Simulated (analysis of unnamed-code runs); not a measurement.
# Gap states of V_P in a monolayer of PPdS

A P vacancy (V_P) in a single layer of PPdS, cut from the Pbcn crystal, in a cell of 48 atoms before the defect (PBE). Dots mark filled levels, one electron each.

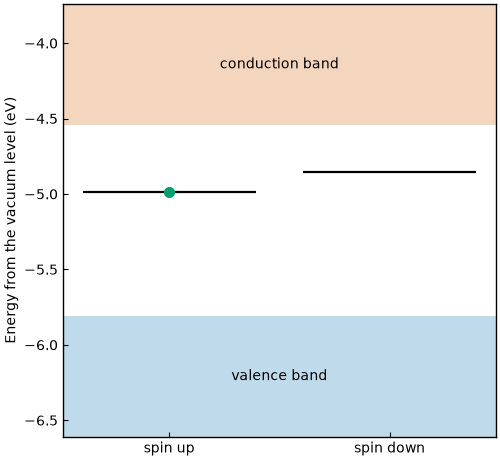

The host's gap runs from 5.81 to 4.54 eV below the vacuum, so it is 1.27 eV wide. PBE makes the gap too small as a rule. More than 0.15 eV from its edges the defect has one filled level, 0.82 eV (spin up) above the valence edge, and one empty one, 0.95 eV (spin down) above the valence edge. With a total moment of 1 μB the two spins have different levels. The neutral defect costs 2.27 eV if P is exchanged with the pure element, which is one end of the range of conditions. Only a total moment of 1 μB was run, so a state with another moment may lie lower. Four more levels (two filled and two empty) lie closer to the band edges and are left out, since in such a cell they can't be told from the host's. The layer was cut from the bulk crystal; whether it can stand alone isn't tested. These are one-particle levels of the neutral defect at the zone centre; they show where charge could go, not at which Fermi level the charge changes.

Values given without a source come from calculations.

Measured cost of this study's runs, whether or not they are used above (cutoff 420 eV), all on 1 × NVIDIA GB200 (shared by up to 2 runs) with 32 threads of Arm Neoverse V2, shared host:

| run | level | formula | atoms | charge | k-mesh | wall time |
| --- | --- | --- | --- | --- | --- | --- |
| cell relaxation | PBE | PPdS | 12 | 0 | 6×6×1 | 5.3 s |
| SCF | PBE | PPdS | 48 | 0 | 1×1×1 | 1.2 s |
| SCF | PBE | PPdS | 48 | 0 | 2×2×1 | 1.6 s |
| relaxation of atoms | PBE | PPdS | 48 | 0 | 2×2×1 | 3.6 s |
| SCF and bands | PBE | PPdS | 12 | 0 | 4×4×1 | 3.4 s |
| relaxation of atoms | PBE, spin-polarised | P15Pd16S16 | 47 | 0 | 2×2×1 | 23 s |
| relaxation of atoms | PBE | P15Pd16S16 | 47 | +1 | 2×2×1 | 14 s |
| relaxation of atoms | PBE | P15Pd16S16 | 47 | -1 | 2×2×1 | 25 s |
| SCF | PBE, spin-polarised | P15Pd16S16 | 47 | 0 | 2×2×1 | 12 s |
| SCF | PBE | P15Pd16S16 | 47 | +1 | 2×2×1 | 6.6 s |
